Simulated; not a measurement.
The system is EuSi3Ni, space group I4mm.

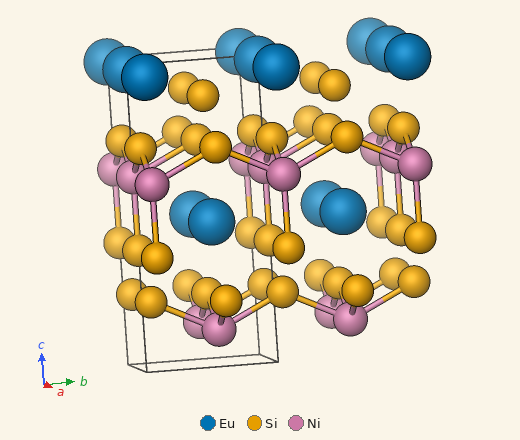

The structure (europium blue, silicon orange, nickel pink). 2×2×1 conventional cells are drawn. Some periodic images of atoms are drawn too.

```xyz
5
Lattice="-2.0647 2.0647 4.7877 2.0647 -2.0647 4.7877 2.0647 2.0647 -4.7877" Properties=species:S:1:pos:R:3 pbc="T T T"
Eu    0.0000    0.0000    9.4380
Si    0.0000    2.0647    2.3068
Si    2.0647    0.0000    2.3068
Si    0.0000    0.0000    3.7975
Ni    0.0000    0.0000    6.0895
```

Computed with an electronic-structure code: PBEsol with U = 6 eV on Eu f; plane-wave spin-polarised DFT, collinear, default PAW files, self-consistent single point. Settings: cutoff 420 eV, 14×14×14 k-mesh, Fermi-Dirac occupations, smearing width 0.1 eV, search for lower states off, initial order ferri +-, supercell matrix ([1, 0, 0], [0, 1, 0], [0, 0, 1]), start orbitals atoms, PAW set soft 2, starting moments 7 0 0 0 -1 μB. The run is spin-polarised. Functional: PBEsol with U = 6 eV on Eu f. The cell is a computed entry of a database, at its computed volume; whether it is the phase that this substance takes at low temperature was not checked, so the results belong to this structure alone. The program's own search for lower states was off in the run that this rests on. The 4f shell is half filled, so it carries no orbital moment to first order.

Question: Predict the site moment.

By Hund's rule a half-filled 4f shell holds seven parallel spins, so Eu carries about 7 μB. The site moments add up to 6.74 μB, near the cell's 6.90 μB; the rest lies between the atoms. Symmetry leaves 4 kinds of site among the 5 atoms, and equivalent atoms carry values of equal size. Of the site moment by atom, the largest in size is 6.81 μB, on Eu1.

Site moment by atom:

```csv
atom,site moment (μB)
Eu1,6.81
Si2,-0.02
Si3,-0.02
Si4,-0.02
Ni5,-0.02
```

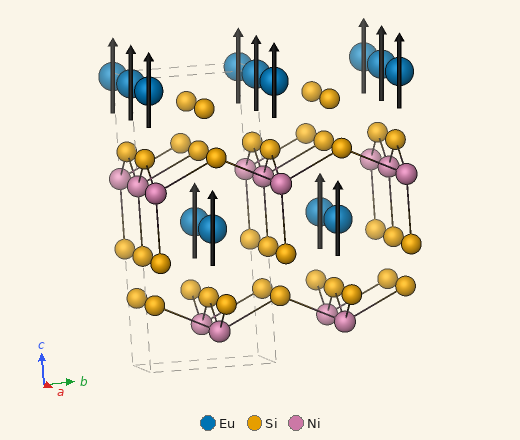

Site moment as arrows, the longest 6.81 μB. Up and down stand for the sign. Arrows give size and sign along the axis of quantisation, drawn up and down the page. 2×2×1 conventional cells are drawn.

The run (SCF, PBEsol+U, spin-polarised, EuSi3Ni, 5 atoms, k-mesh 14×14×14, cutoff 420 eV) took 47 s on 4 threads of Intel Xeon Platinum 8488C (Sapphire Rapids), shared host.

[Logs and program files are shortened in this print: banners, set-up blocks, solver, clock and traceback lines can be left out without a mark of their own.]

[Logs are printed without paths, hosts, clocks, repeated set-up lines and the standing remarks that a program may print on its own settings, such as how far it seeks lower states.]

[Hosts, paths, dates, database ids (printed as entryN), source tags and the programs' standing remarks are cut or masked in the printed files.]

[Where a cell is said to come from a database of computed structures, the database is the Materials Project.]
